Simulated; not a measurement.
**Field-gradient calculation of Si**

System: Si (2 atoms in the cell).
Method: DFT, PBE, PAW with the program's default frozen-core files, scalar-relativistic, no spin polarisation.

The structure derives from an entry of the Crystallography Open Database. It belongs to a series of runs on one base structure; here: equal xy, yz and zx shear strains of -1 %, PAW files. Figures and captions count atoms from 1; the log counts them from 0 in places.

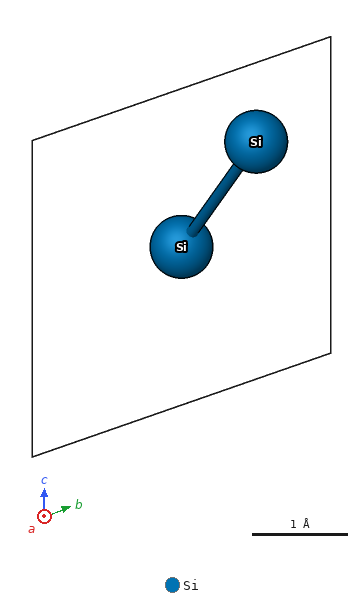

*The structure (ball-and-stick view of the cell of the calculation, along the a axis).*

### Summary

| quantity | value |
| --- | --- |
| outcome | converged |
| space group (tolerance 0.01 Å) | R-3m (166) |
| electrons treated | 8 |
| free energy | −1271.6107 eV |
| Fermi energy | 6.502 eV |
| pressure | 2.04 GPa |
| field gradient V_zz (10²¹ V/m²) | Si −0.40, Si −0.40 |
| largest force (length of the vector) | 0.182 eV/Å |
| hardware | 1 thread of Intel Xeon (Sapphire Rapids), 64 GiB of memory available, shared host |
| wall time | 3 s |
| peak memory | 0.39 GiB |

### Input file
```yaml
crystal:
  lattice:
    - [-0.0271547, 2.70189265, 2.70189265]
    - [2.70189265, -0.0271547, 2.70189265]
    - [2.70189265, 2.70189265, -0.0271547]
  atoms:
    - { symbol: Si, position: [0.5, 0.5, 0.5] }
    - { symbol: Si, position: [0.75, 0.75, 0.75] }
kpoints:
  mp_grid: { grid: [11, 11, 11] }
scf:
  occupations: { method: fermi_dirac, width: 0.08 }
hamiltonian:
  xc: pbe
  pseudopotentials: { kind: paw }
output:
  forces: true
  stress: true
  eigenvalues: true
  efg: { contact_densities: true }
  write_density: true
  write_potential: true
  elf: true
  volumetric_format: npy
```

Run as:
```bash
dft run input.yaml --threads 1 --pin off --max-ram 3072MiB --backend cpu --events-out ev --progress --plain --runs-dir out
```

### The program's output
```
Engine: dft, x86_64-unknown-linux-gnu
Pseudopotentials: kind: paw
Pseudopotential: Si, paw, valence charge 4, recommended cutoff 420 eV (normal), Si.paw
Functional definition: PBE
  parameter kappa = 0.804
  parameter beta = 0.06672455060314922
  exchange = pbe_x(kappa = kappa, mu = beta*pi^2/3)
  correlation = pbe_c(beta = beta)
Crystal: 2 atoms, lattice volume = 40.044 Å³
Basis set: ecut = 420 eV, 761 PW (Γ), exchange–correlation on 54×54×54 points (8 copies of the dense FFT grid, shifted against one another)
Bands: 8, of which v1, the nominal top of the filled ones, is band 4 counted from 1 (3 counted from 0)
Symmetry: 12 space group operations
Space group: R-3m (ITA 166), of the structure as read, at distance tolerance 3.4e-5 Å
k-points: 146 of 1331
Non-local potential: Si, projectors of the file, l = 0: 2, l = 1: 2, l = 2: 2
PAW form: soft (Blöchl's): semilocal exchange-correlation on the pseudo side does not see the compensation charge
PAW one-centre angular grid: Si, 110 points (default); XC on 64 Gauss nodes
Initial density: superposition of atomic densities (neutral atoms: chi_scale 0, normalization atom), corrected by the library's trained network
Initial wavefunctions: pseudopotential atomic-orbital guess
Functional: x = pbe(κ = 0.804, μ = 0.2195149727645171), c = pbe(β = 0.06672455060314922)
SCF iter   1: F=—  HF=-1271.610277 eV  |F-HF|=—  |Δ(HF+E_count)|=         —  Δρ=1.14e-3  dr2=2.85e-4  ethr=1.77e-3  ⟨swp⟩=5.9  Hψ=10229  notcnv=0
preconditioner: auto → none  [insulator: Δε(μ)=0.567 eV  Ē_g=9.474 eV  σ=0.080 eV  W_gap=0.94  n_scr=8 (ndim 8)  ℏωp=16.6 eV  f_vac=0.000  D(μ)=0.01/eV (n_scr^D=0)  ε∞_Penn≈4.1]
SCF iter   2: F=—  HF=-1271.610605 eV  |F-HF|=—  |Δ(HF+E_count)|=   3.28e-4  Δρ=4.91e-4  dr2=4.95e-5  ethr=3.57e-6  ⟨swp⟩=2.2  Hψ=2836  notcnv=0
SCF iter   3: F=—  HF=-1271.610653 eV  |F-HF|=—  |Δ(HF+E_count)|=   4.83e-5  Δρ=8.74e-5  dr2=2.03e-6  ethr=6.19e-7  ⟨swp⟩=2.1  Hψ=1768  notcnv=0
SCF iter   4: F=—  HF=-1271.610654 eV  |F-HF|=—  |Δ(HF+E_count)|=   1.01e-6  Δρ=2.03e-5  dr2=1.27e-7  ethr=2.54e-8  ⟨swp⟩=2.0  Hψ=1752  notcnv=0
iter 5 did not close the SCF: its close was put off for the readings that it lacked (scf_convergence_deferred on its scf_iter line)
SCF iter   5: F=-1271.610654 eV  HF=-1271.610654 eV  |F-HF|=8.37e-10  |Δ(HF+E_count)|=   2.48e-8  Δρ=2.30e-6  dr2=9.66e-10  ethr=1.59e-9  ⟨swp⟩=2.1  Hψ=1764  notcnv=0
SCF iter   6: F=-1271.610654 eV  HF=-1271.610654 eV  |F-HF|=5.91e-12  |Δ(HF+E_count)|=  9.39e-10  Δρ=2.53e-7  dr2=2.23e-11  ethr=1.21e-11  ⟨swp⟩=4.6  Hψ=5522  notcnv=0
SCF 1 converged in 6 iterations: F = -1271.610654 eV  dr2 = 2.23e-11
  greatest PAW one-centre occupation: 0.634 electrons in one spin orbital (limit 2), on the Si atom at site 1 (counted from 0), in its partial waves of l = 0
SCF converged after 6 iterations
Free energy (F): -1271.610654 eV
Harris-Foulkes:  -1271.610654 eV  (|F-HF|=5.91e-12)
Internal energy: -1271.610334 eV  (E = F + TS)
E sigma→0 (E₀):  -1271.610494 eV
Entropy (-TS):   -0.000320 eV (-0.160 meV/atom)
Fermi energy:    6.501730 eV
--- Per-component energies (eV) ---
  E_band       = 9.319761
  E_kinetic    = 80.849707
  E_local      = -54.849092  (includes V_loc(G=0)·N_el)
  E_nonlocal   = 52.031863
  E_hartree    = 14.922200
  E_xc         = -110.438270
  E_vxc        = -93.567184  (∫ρ·V_xc dr)
  E_paw        = -1025.612201  (= ΣΔE_a)
  E_vpaw       = -4.989958  (= ΣTr[D̂ρ^β])
  E_aug_tail   = 0.000012  (compensation charges beyond the density's cutoff)
  E_ewald      = -228.514553
  E_smearing   = -0.000320  (= −TS)
  E_closure    = 0.000000  (closes the sum)
  Σ components = -1271.610654   (vs F -1271.610654, Δ=0.00e0)
--- Forces (eV/Å), atoms counted from 1 ---
  atom   1  Si    -0.10526452    -0.10526452    -0.10526452
  atom   2  Si     0.10526452     0.10526452     0.10526452
  max |Σ_I F_I| component: 4.16e-17 eV/Å
--- Stress (GPa, compression-positive) ---
        2.044734       1.071861       1.071861
        1.071861       2.044734       1.071861
        1.071861       1.071861       2.044734
  P = ⅓ Tr σ = 2.0447 GPa (20.447 kbar)
--- PAW observables at the nuclei: V_zz in 10²¹ V/m², potentials from the cell's mean, atoms counted from 1 ---
  atom   1  Si V_zz =    -0.395017   η = 0.0000   by run symmetry: allowed
            electrostatic potential = -1358.509064 V   contact ρ = 12810.708767 e/Å³
  atom   2  Si V_zz =    -0.395017   η = 0.0000   by run symmetry: allowed
            electrostatic potential = -1358.509064 V   contact ρ = 12810.708767 e/Å³
--- Band table (eV; the first three rows and the last of 146) ---
  k-point 0: bands = ["-5.7332", "6.2183", "6.2183", "6.2489", "8.7128", "8.7128", "8.9000", "9.6374"]
  k-point 1: bands = ["-5.6259", "5.2200", "6.0551", "6.0811", "8.7969", "8.9544", "9.1772", "10.3536"]
  k-point 2: bands = ["-5.3082", "3.5373", "5.7239", "5.7429", "8.5429", "9.4204", "9.6230", "11.9332"]
  k-point 145: bands = ["-3.2197", "-0.7005", "4.2245", "4.8246", "8.2013", "9.4920", "9.8490", "14.2344"]
```

### File rho_z.tsv
```
# z_ang	rho[e/angstrom^3]
# format = dft-planar-average/11
# lattice	-0.027154700	2.701892650	2.701892650
# lattice	2.701892650	-0.027154700	2.701892650
# lattice	2.701892650	2.701892650	-0.027154700
# sites	2
# site	14	2.688315300	2.688315300	2.688315300
# site	14	4.032472950	4.032472950	4.032472950
0.000000	1.407981e-1
0.141524	1.318497e-1
0.283048	1.254221e-1
0.424572	1.222713e-1
0.566096	1.227269e-1
0.707620	1.267439e-1
0.849144	1.338887e-1
0.990668	1.433109e-1
1.132193	1.540815e-1
1.273717	1.659946e-1
1.415241	1.800532e-1
1.556765	1.978349e-1
1.698289	2.201153e-1
1.839813	2.457931e-1
1.981337	2.717824e-1
2.122861	2.939158e-1
2.264385	3.083129e-1
2.405909	3.124474e-1
2.547433	3.056064e-1
2.688957	2.889733e-1
2.830481	2.654781e-1
2.972005	2.391955e-1
3.113529	2.141467e-1
3.255053	1.929714e-1
3.396578	1.762486e-1
3.538102	1.628733e-1
3.679626	1.512939e-1
```

### File v_z.tsv
```
# z_ang	v_es[eV]	v_tot[eV]
# format = dft-planar-average/11
# xc	pbe
# density_cutoff_ev	1680
# datasets	Si=:simpson_from_first_knot:soft
# lattice	-0.027154700	2.701892650	2.701892650
# lattice	2.701892650	-0.027154700	2.701892650
# lattice	2.701892650	2.701892650	-0.027154700
# sites	2
# site	14	2.688315300	2.688315300	2.688315300
# site	14	4.032472950	4.032472950	4.032472950
0.000000	6.451260e0	-1.416343e0
0.141524	7.377485e0	-2.314609e-1
0.283048	7.939671e0	5.051827e-1
0.424572	8.203235e0	8.525825e-1
0.566096	8.165470e0	8.025010e-1
0.707620	7.827546e0	3.580411e-1
0.849144	7.185092e0	-4.816689e-1
0.990668	6.149836e0	-1.791495e0
1.132193	4.689087e0	-3.581244e0
1.273717	2.977419e0	-5.736624e0
1.415241	1.234565e0	-8.063074e0
1.556765	-3.821927e-1	-1.028451e1
1.698289	-1.773657e0	-1.221381e1
1.839813	-2.903347e0	-1.377665e1
1.981337	-3.866942e0	-1.502998e1
2.122861	-4.682326e0	-1.603840e1
2.264385	-5.221400e0	-1.672320e1
2.405909	-5.376608e0	-1.692856e1
2.547433	-5.119805e0	-1.659116e1
2.688957	-4.498595e0	-1.581104e1
2.830481	-3.637059e0	-1.474009e1
2.972005	-2.641253e0	-1.341912e1
3.113529	-1.451380e0	-1.176500e1
3.255053	4.480391e-3	-9.751367e0
3.396578	1.663073e0	-7.480966e0
3.538102	3.416237e0	-5.171800e0
3.679626	5.086819e0	-3.094250e0
```

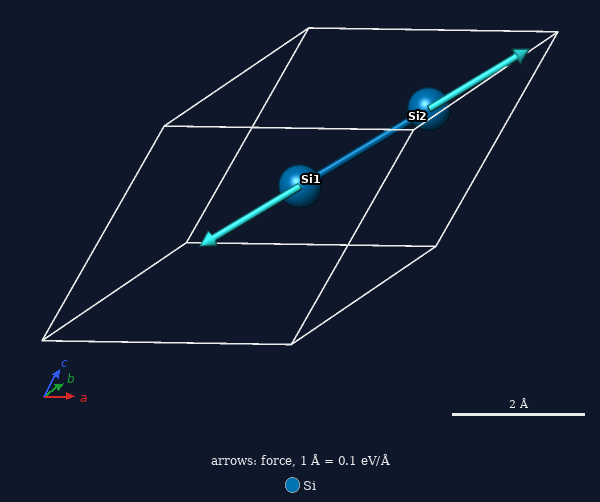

*Forces on the atoms as teal arrows (ball-and-stick view of the cell of the calculation, seen at an oblique angle; atoms are numbered from 1 in the order of the input).*

The largest act on Si1, Si2 (0.18 eV/Å). The geometry is not a stationary point of this energy.

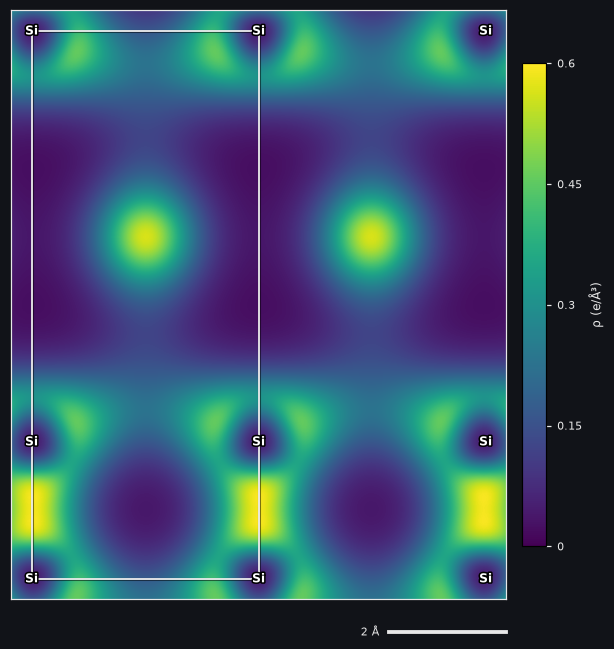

*Valence charge density (pseudo) on the (100) plane of the conventional cell.*

The section cuts through Si sites. Si–Si (2.33 Å): ρ is about 0.59 e/Å³ halfway, a local maximum along the line. Away from the nuclei the density in this plane falls to 0.02 e/Å³ at its lowest. Core electrons are frozen (PAW), so the fields are smoothed inside the atomic spheres.

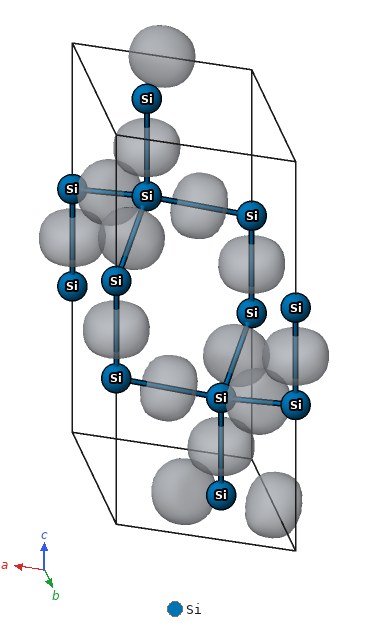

*Isosurface of the ELF at 0.8 (grey), seen at an oblique angle. Only the valence region is drawn (cores and ρ < 0.01 e/Å³ removed). Sticks mark near contacts. The outline is the cell set on symmetry axes.*

Profiles from the grid: Si–Si (2.33 Å): the ELF peaks at about 0.95 between the atoms, which marks a shared electron pair.
